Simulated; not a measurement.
## Run report: Mo₄S₈O₃, geometry relaxation (part 2 of 6)

The same run, continued: Mo₄S₈O₃ (slab, 15 atoms in the cell); DFT PBE+D3(BJ), scalar-relativistic, plane waves, PAW, no spin polarisation; cutoff 420 eV, 3×3×1 k-mesh, Gaussian smearing of 0.05 eV. The structure derives from an entry of the Crystallography Open Database. The input holds or restrains some coordinates. It belongs to a series of runs on one base structure; here: 1 O3 a cell, upright, over a bridge S-S site.

Geometry of the input (Å; fractional positions):
```
6.3059  0.0000  0.0000
-3.1529  5.4611  0.0000
0.0000  0.0000  23.3747
S  0.6667  0.3333  0.3422
S  0.6667  0.8333  0.3422
S  0.1667  0.3333  0.3422
S  0.1667  0.8333  0.3422
Mo 0.3333  0.1667  0.4093
Mo 0.3333  0.6667  0.4093
Mo 0.8333  0.1667  0.4093
Mo 0.8333  0.6667  0.4093
S  0.6667  0.3333  0.4764
S  0.6667  0.8333  0.4764
S  0.1667  0.3333  0.4764
S  0.1667  0.8333  0.4764
O  0.9167  0.0784  0.6457
O  0.9162  -0.0218  0.5942
O  0.9167  0.0833  0.5496
```

### What the program printed, continued
```
relax step  35: F+E_penalty+E_count = -28748.91879052 eV  Δ(F+E_penalty+E_count) = +2.293e-3 eV  max|allowed force component| = 1.004e-1 eV/Å  Δτ_max = 0.1082 Å  (9 SCF iters, dr2 threshold 4.39e-6 eV, rejected (line search))
SCF 36 converged in 11 iterations: F = -28748.921426 eV  dr2 = 9.04e-8
relax step  36: F+E_penalty+E_count = -28748.92142603 eV  Δ(F+E_penalty+E_count) = -3.422e-4 eV  max|allowed force component| = 1.074e-1 eV/Å  Δτ_max = 0.0404 Å  (11 SCF iters, accepted)
SCF 37 converged in 7 iterations: F = -28748.921670 eV  dr2 = 1.60e-6
relax step  37: F+E_penalty+E_count = -28748.92166998 eV  Δ(F+E_penalty+E_count) = -2.439e-4 eV  max|allowed force component| = 1.040e-1 eV/Å  Δτ_max = 0.0254 Å  (7 SCF iters, dr2 threshold 1.04e-5 eV, accepted)
SCF 38 converged in 7 iterations: F = -28748.922087 eV  dr2 = 4.80e-6
relax step  38: F+E_penalty+E_count = -28748.92208681 eV  Δ(F+E_penalty+E_count) = -4.168e-4 eV  max|allowed force component| = 9.713e-2 eV/Å  Δτ_max = 0.0532 Å  (7 SCF iters, dr2 threshold 1.02e-5 eV, accepted)
SCF 39 converged in 8 iterations: F = -28748.922205 eV  dr2 = 1.48e-6
relax step  39: F+E_penalty+E_count = -28748.92220547 eV  Δ(F+E_penalty+E_count) = -1.187e-4 eV  max|allowed force component| = 8.697e-2 eV/Å  Δτ_max = 0.0800 Å  (8 SCF iters, dr2 threshold 8.22e-6 eV, accepted)
SCF 40 converged in 7 iterations: F = -28748.923151 eV  dr2 = 8.44e-7
relax step  40: F+E_penalty+E_count = -28748.92315067 eV  Δ(F+E_penalty+E_count) = -9.452e-4 eV  max|allowed force component| = 4.047e-2 eV/Å  Δτ_max = 0.0212 Å  (7 SCF iters, dr2 threshold 6.06e-6 eV, accepted)
SCF 41 converged in 11 iterations: F = -28748.923968 eV  dr2 = 7.27e-8
relax step  41: F+E_penalty+E_count = -28748.92396784 eV  Δ(F+E_penalty+E_count) = -8.172e-4 eV  max|allowed force component| = 3.269e-2 eV/Å  Δτ_max = 0.0984 Å  (11 SCF iters, accepted)
SCF 42 converged in 11 iterations: F = -28748.924429 eV  dr2 = 3.14e-8
relax step  42: F+E_penalty+E_count = -28748.92442856 eV  Δ(F+E_penalty+E_count) = -4.607e-4 eV  max|allowed force component| = 1.011e-1 eV/Å  Δτ_max = 0.0653 Å  (11 SCF iters, accepted)
SCF 43 converged in 8 iterations: F = -28748.924337 eV  dr2 = 1.36e-6
relax step  43: F+E_penalty+E_count = -28748.92433664 eV  Δ(F+E_penalty+E_count) = +9.192e-5 eV  max|allowed force component| = 1.963e-1 eV/Å  Δτ_max = 0.0910 Å  (8 SCF iters, dr2 threshold 6.66e-6 eV, rejected (line search))
SCF 44 converged in 11 iterations: F = -28748.923027 eV  dr2 = 1.45e-8
relax step  44: F+E_penalty+E_count = -28748.92302687 eV  Δ(F+E_penalty+E_count) = +1.402e-3 eV  max|allowed force component| = 1.311e-1 eV/Å  Δτ_max = 0.0455 Å  (11 SCF iters, rejected (line search))
SCF 45 converged in 9 iterations: F = -28748.924933 eV  dr2 = 8.71e-8
relax step  45: F+E_penalty+E_count = -28748.92493293 eV  Δ(F+E_penalty+E_count) = -5.044e-4 eV  max|allowed force component| = 1.422e-2 eV/Å  Δτ_max = 0.0222 Å  (9 SCF iters, accepted)
SCF 46 converged in 11 iterations: F = -28748.925401 eV  dr2 = 4.11e-8
relax step  46: F+E_penalty+E_count = -28748.92540130 eV  Δ(F+E_penalty+E_count) = -4.684e-4 eV  max|allowed force component| = 1.071e-1 eV/Å  Δτ_max = 0.0892 Å  (11 SCF iters, accepted)
SCF 47 converged in 11 iterations: F = -28748.923030 eV  dr2 = 9.51e-8
relax step  47: F+E_penalty+E_count = -28748.92302972 eV  Δ(F+E_penalty+E_count) = +2.372e-3 eV  max|allowed force component| = 3.450e-1 eV/Å  Δτ_max = 0.1312 Å  (11 SCF iters, rejected (line search))
SCF 48 converged in 11 iterations: F = -28748.925818 eV  dr2 = 3.95e-8
relax step  48: F+E_penalty+E_count = -28748.92581751 eV  Δ(F+E_penalty+E_count) = -4.162e-4 eV  max|allowed force component| = 3.549e-2 eV/Å  Δτ_max = 0.0303 Å  (11 SCF iters, accepted)
SCF 49 converged in 10 iterations: F = -28748.925878 eV  dr2 = 9.79e-8
relax step  49: F+E_penalty+E_count = -28748.92587760 eV  Δ(F+E_penalty+E_count) = -6.009e-5 eV  max|allowed force component| = 1.045e-1 eV/Å  Δτ_max = 0.0733 Å  (10 SCF iters, accepted)
SCF 50 converged in 9 iterations: F = -28748.926216 eV  dr2 = 2.65e-8
relax step  50: F+E_penalty+E_count = -28748.92621595 eV  Δ(F+E_penalty+E_count) = -3.383e-4 eV  max|allowed force component| = 8.448e-2 eV/Å  Δτ_max = 0.0130 Å  (9 SCF iters, accepted)
SCF 51 converged in 7 iterations: F = -28748.926691 eV  dr2 = 4.40e-7
relax step  51: F+E_penalty+E_count = -28748.92669097 eV  Δ(F+E_penalty+E_count) = -4.750e-4 eV  max|allowed force component| = 5.357e-3 eV/Å  Δτ_max = 0.0339 Å  (7 SCF iters, dr2 threshold 4.66e-6 eV, accepted)
iter 1 solved again at ethr=3.62e-10 eV; its pass at ethr=3.10e-3 eV (dr2=4.42e-7 eV) is discarded
SCF iter   1: F=—  HF=-28748.926746 eV  |F-HF|=—  |Δ(HF+E_count)|=         —  Δρ=1.12e-5  dr2=4.41e-7  ethr=3.62e-10  p=-0.046 e·Å  D=-1.03e-2 V/Å  ΔV_dip=0.24 eV  dr2_dipole=8.43e-12  V_vac-E_F(+/−)=5.98/5.74 eV  ⟨swp⟩=1.0  Hψ=920  notcnv=0
efield: sawtooth ramp at fractional position 0.9740 (handed on by an earlier solve), width 0.0400; the density the first Hamiltonian is built on has a dipole p = -0.046 e·Å; the dipole correction subtracts the counter field D = -1.03e-2 V/Å, which shifts the + side's vacuum level by +0.24 eV against the − side's; the planar-averaged density in the ramp window peaks in size at 2.1e-6 e/Å³
preconditioner: auto → Resta (q_TF=auto, 1.992 Å⁻¹)  ε∞=3.2  [insulator: Δε(μ)=0.358 eV  Ē_g=8.306 eV  σ=0.050 eV  W_gap=1.00  n_scr=92 (ndim 8)  ℏωp=12.3 eV  f_vac=0.661  D(μ)=0.00/eV (n_scr^D=0)  ε∞_Penn≈3.2  vacuum switching on, ρ_ref=5.0e-3 e/Å³]
SCF iter   2: F=—  HF=-28748.926691 eV  |F-HF|=—  |Δ(HF+E_count)|=   5.52e-5  Δρ=6.54e-6  dr2=2.71e-7  ethr=3.61e-10  p=-0.046 e·Å  D=-1.03e-2 V/Å  ΔV_dip=0.24 eV  dr2_dipole=1.15e-9  V_vac-E_F(+/−)=5.98/5.74 eV  ⟨swp⟩=2.0  Hψ=569  notcnv=0
SCF iter   3: F=—  HF=-28748.926691 eV  |F-HF|=—  |Δ(HF+E_count)|=   1.46e-7  Δρ=7.90e-6  dr2=6.84e-7  ethr=2.22e-10  p=-0.046 e·Å  D=-1.03e-2 V/Å  ΔV_dip=0.24 eV  dr2_dipole=2.43e-9  V_vac-E_F(+/−)=5.98/5.74 eV  ⟨swp⟩=2.0  Hψ=569  notcnv=0  recentre
SCF iter   4: F=-28748.926691 eV  HF=-28748.926691 eV  |F-HF|=3.55e-8  |Δ(HF+E_count)|=   2.78e-8  Δρ=2.27e-6  dr2=4.65e-8  ethr=8.20e-11  p=-0.046 e·Å  D=-1.03e-2 V/Å  ΔV_dip=0.24 eV  dr2_dipole=9.54e-12  V_vac-E_F(+/−)=5.98/5.74 eV  ⟨swp⟩=8.6  Hψ=2897  notcnv=0
SCF 52 converged in 4 iterations: F = -28748.926691 eV  dr2 = 4.65e-8
relax step  52: F+E_penalty+E_count = -28748.92669104 eV  Δ(F+E_penalty+E_count) = -7.161e-8 eV  max|allowed force component| = 5.299e-3 eV/Å  Δτ_max = 0.0000 Å  (4 SCF iters, accepted)
```

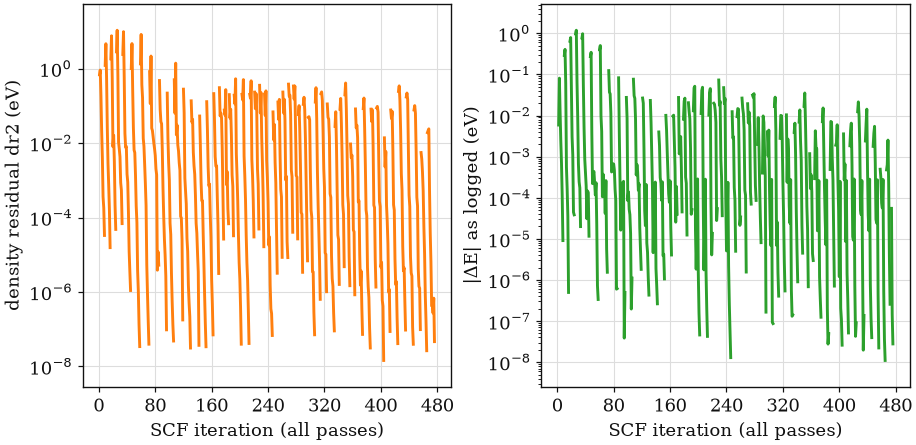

*Convergence of the self-consistent field: density residual dr2 and size of the energy change against the SCF iteration. The dotted lines part the SCF passes of the relaxation: geometry steps, rejected trials and re-solves on a re-selected basis.*

The 52 passes take 4 to 14 iterations each, 476 in all.

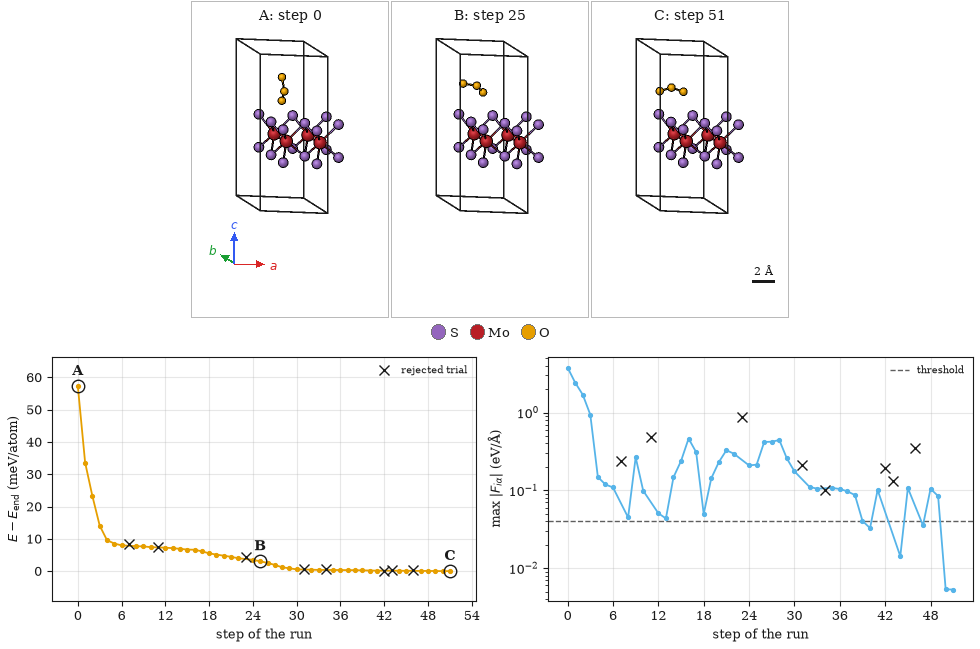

*Frames of the restrained relaxation (ball-and-stick view of the cell of the calculation, with the vacuum cut short (origin shifted), with bonded neighbours outside it, seen slightly off an axis) above the curves, on which the letters mark them (the first geometry is step 0 here and step 1 in the log).*

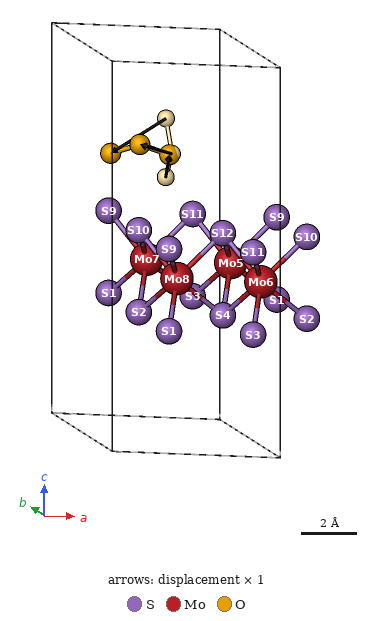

*Start (faint) and end (solid) with the displacements as black arrows, at true length (ball-and-stick view of the cell of the calculation, with the vacuum cut short (origin shifted), with bonded neighbours outside it, seen slightly off an axis).*

The energy falls by 57.3 meV per atom in 51 geometry steps. The largest force component goes from 3.8 to 0.0053 eV/Å. The line search rejected the trial steps at points 7, 11, 23, 31, 34, 42, 43, 46 (counted from 0) and went back. O13 moves most: 2.43 Å. Largest moves by element: O 2.43 Å, S 0.01 Å. Mo stays in place. The cell doesn't change. Among the contacts that change: O13–O14 1.360 → 1.282 Å, O14–O15 1.234 → 1.282 Å, Mo6–S10 2.403 → 2.394 Å. Among the angles that change: O13–O14–O15 120.0° → 116.9°. (Atoms are counted from 1 in the order of the input.)

```
WARN: The output density's exchange-correlation potential varies sharply where the density is thin. Do not read a vacuum level from v_tot or v_xc, or from such a field of the output density. On a cell that repeats whose density bears no net charge and no dipole along the vacuum's axis use v_es (v_loc + v_h of the components); under efield.dipole_correction with no amplitude use v_es + v_field, which holds any external_charges[].barrier, or the levels of the report's work_function block, which leave it out; under a non-zero efield.amplitude the vacuum is tilted and has no level; on a cell that repeats and bears such a dipole with no correction it is tilted too, and efield.dipole_correction with no amplitude gives each side of its ramp a level where efield: is served; in a cell that repeats whose density bears a net charge (total_charge, or a fill off its count) it is curved and has none; of a slab under crystal.periodic whose density bears no net charge use v_es, which has a level on each side, short of where the two are joined; of another it falls or rises all the way out and has none; of a slab beside external_charges read slab_vacuum_level instead, which it has where they leave it neutral. The grid or the basis barely resolves most such structure, and the values can differ between equally converged runs; as a rule a tighter scf.convergence.dr2_threshold does not remove it. Where the density itself ripples (under the LDA too) a higher basis.ecutwfc lessens it. The files hold the spikes' plane waves up to the density's cutoff. Files: v_tot_of_output_density and the like, and their columns of v_z.tsv (output.write_potential); v_xc_of_output_density and the like, and their columns of v_comp_z.tsv (output.write_potential_components). Measured: with its Gaussian average of σ = 0.25 Å subtracted twice, the exchange-correlation potential is over 0.1 eV at 1669 of the grid points where the equally averaged density (valence and model cores) is under 1e-3 e/Å³, and 0.859 eV at the most among them, at an averaged density of 9.6e-4 e/Å³. The input density's (outcome.potential() and, of a run that writes arrays, v_tot and v_xc) is over 0.1 eV, so measured, at 1664 points of its own thin density, 0.858 eV at the most. See output.write_potential in the manual, Limitations
SCF converged after 4 iterations
Free energy (F): -28748.926691 eV
Harris-Foulkes:  -28748.926691 eV  (|F-HF|=3.55e-8)
Internal energy: -28748.926691 eV  (E = F + TS)
E sigma→0 (E₀):  -28748.926691 eV
Entropy (-TS):   -0.000000 eV (-0.000 meV/atom)
Fermi energy:    -1.209039 eV
Dipole field:    D = -0.010334 V/Å  (p = -0.045971 e·Å, saw-weighted, corrected)
Work function:   Φ+ = 5.9777 eV   Φ− = 5.7361 eV
Levels:          The Fermi level and band energies are counted from a zero that moves with the ramp; work functions are not
--- Per-component energies (eV) ---
  E_band       = -2040.291391
  E_kinetic    = 3139.522003
  E_local      = -88939.730382  (includes V_loc(G=0)·N_el)
  E_nonlocal   = 941.161364
  E_hartree    = 42716.256861
  E_xc         = -1730.374812
  E_vxc        = -1895.544401  (∫ρ·V_xc dr)
  E_paw        = -18076.874971  (= ΣΔE_a)
  E_vpaw       = -716.572824  (= ΣTr[D̂ρ^β])
  E_aug_tail   = 0.006968  (compensation charges beyond the density's cutoff)
  E_efield     = 0.000238  (sawtooth field / dipole correction)
  E_vefield    = -1.663759  (∫n·V_field dr)
  E_ewald      = 33205.159175
  E_disp       = -4.053134  (pairwise vdW)
  E_smearing   = -0.000000  (= −TS)
  E_closure    = 0.000000  (closes the sum)
  Σ components = -28748.926691   (vs F -28748.926691, Δ=0.00e0)
--- Forces (eV/Å), atoms counted from 1 ---
  atom   1  S      0.00253000    -0.02249356     0.01287508
  atom   2  S      0.00188281     0.02096484    -0.00058713
  atom   3  S     -0.00106508    -0.01907325     0.00905670
  atom   4  S     -0.00186230     0.02055886    -0.02085820
  atom   5  Mo    -0.00104800     0.00025264    -0.00104296
  atom   6  Mo    -0.00097408     0.00075838    -0.00260717
  atom   7  Mo    -0.00023498    -0.00198914    -0.00234378
  atom   8  Mo     0.00009972    -0.00084104    -0.00253992
  atom   9  S     -0.00063722     0.00099897     0.00084573
  atom  10  S     -0.00155954    -0.00115325     0.00172793
  atom  11  S      0.00176766     0.00110819     0.00096856
  atom  12  S      0.00403124     0.00134834     0.00022880
  atom  13  O     -0.00511527     0.00428738    -0.00114813
  atom  14  O      0.00462068     0.00058258     0.00108499
  atom  15  O     -0.00273341    -0.00529855     0.00427646
  max |Σ_I F_I| component: 2.98e-4 eV/Å
--- Band table (eV; the first three rows and the last of 5) ---
  k-point 0: bands = ["-62.2250", "-62.1861", "-62.1812", "-62.1791", "-36.5514", "-36.5450", "-36.5446", "-36.3862", "-36.3065", "-36.3041", "-36.2981", "-36.2358", "-36.2333", "-36.2309", "-36.1389", "-36.1388", "-29.0129", "-22.2415", "-15.5687", "-14.4618", "-14.2065", "-13.6327", "-13.5947", "-13.5908", "-13.4772", "-13.4552", "-13.4491", "-9.6238", "-9.6201", "-9.2476", "-7.2439", "-7.2363", "-7.2317", "-7.0624", "-6.2648", "-6.2595", "-6.2525", "-5.5148", "-5.4882", "-5.4837", "-4.5553", "-4.5529", "-4.5419", "-4.0526", "-3.9673", "-3.9642", "-3.4629", "-3.3159", "-3.3107", "-3.2792", "-2.9624", "-2.8413", "-2.8399", "-2.7113", "-2.2966", "-2.2933", "-2.2745", "-2.0349", "-2.0241", "-2.0192", "-1.4476", "-0.9490", "0.9584", "0.9634", "0.9667", "1.4528", "1.4555", "1.4627", "1.4707", "1.4768", "1.6953", "1.6959", "2.5166", "2.5382", "2.5545", "2.9948"]
  k-point 1: bands = ["-62.2146", "-62.1939", "-62.1818", "-62.1812", "-36.4979", "-36.4943", "-36.4476", "-36.3655", "-36.3247", "-36.3047", "-36.3013", "-36.2888", "-36.2833", "-36.2429", "-36.2099", "-36.1627", "-29.0129", "-22.2416", "-15.1615", "-14.4497", "-14.1893", "-14.0590", "-13.6904", "-13.6384", "-13.6135", "-13.4559", "-13.4317", "-9.6227", "-9.6206", "-9.2459", "-6.7658", "-6.7607", "-6.6828", "-6.6384", "-6.3470", "-6.3452", "-5.6336", "-5.3003", "-5.2431", "-5.2244", "-4.7410", "-4.6426", "-4.6376", "-4.3534", "-4.2273", "-4.0359", "-3.7537", "-3.7372", "-3.5452", "-3.4071", "-3.2012", "-3.1411", "-3.0930", "-2.9558", "-2.8475", "-2.6772", "-2.4215", "-2.3534", "-1.8750", "-1.8545", "-1.7135", "-0.9863", "0.8910", "0.8931", "0.9049", "0.9504", "1.0090", "1.2780", "1.2992", "1.5116", "1.5140", "1.9828", "2.0215", "2.0573", "2.0929", "2.7860"]
  k-point 2: bands = ["-62.2147", "-62.1934", "-62.1837", "-62.1798", "-36.4990", "-36.4934", "-36.4474", "-36.3656", "-36.3243", "-36.3056", "-36.2998", "-36.2872", "-36.2858", "-36.2432", "-36.2100", "-36.1624", "-29.0128", "-22.2426", "-15.1603", "-14.4367", "-14.1939", "-14.0632", "-13.6948", "-13.6324", "-13.6160", "-13.4499", "-13.4355", "-9.6419", "-9.6193", "-9.2310", "-6.7672", "-6.7606", "-6.6804", "-6.6373", "-6.3491", "-6.3445", "-5.6359", "-5.3026", "-5.2414", "-5.2270", "-4.7422", "-4.6445", "-4.6293", "-4.3653", "-4.2245", "-4.0505", "-3.7468", "-3.7276", "-3.5458", "-3.4057", "-3.2121", "-3.1580", "-3.0964", "-2.9644", "-2.8361", "-2.6798", "-2.4098", "-2.3573", "-1.8751", "-1.8574", "-1.7024", "-1.0194", "0.8895", "0.8973", "0.9043", "0.9575", "1.0062", "1.2813", "1.3003", "1.5101", "1.5251", "1.9991", "2.0093", "2.0547", "2.1010", "2.7843"]
```

The PBE+D3(BJ) relaxation behind this (15 atoms in its input) took 11 min of wall time on 4 threads of Intel Xeon Platinum 8488C (Sapphire Rapids), with a peak memory of 1.7 GiB. The command was `dft run input.yaml --threads 4 --pin off --max-ram 10240MiB --backend cpu --events-out ev --progress --plain --runs-dir out`. The host was shared with other jobs. The program was a development build.
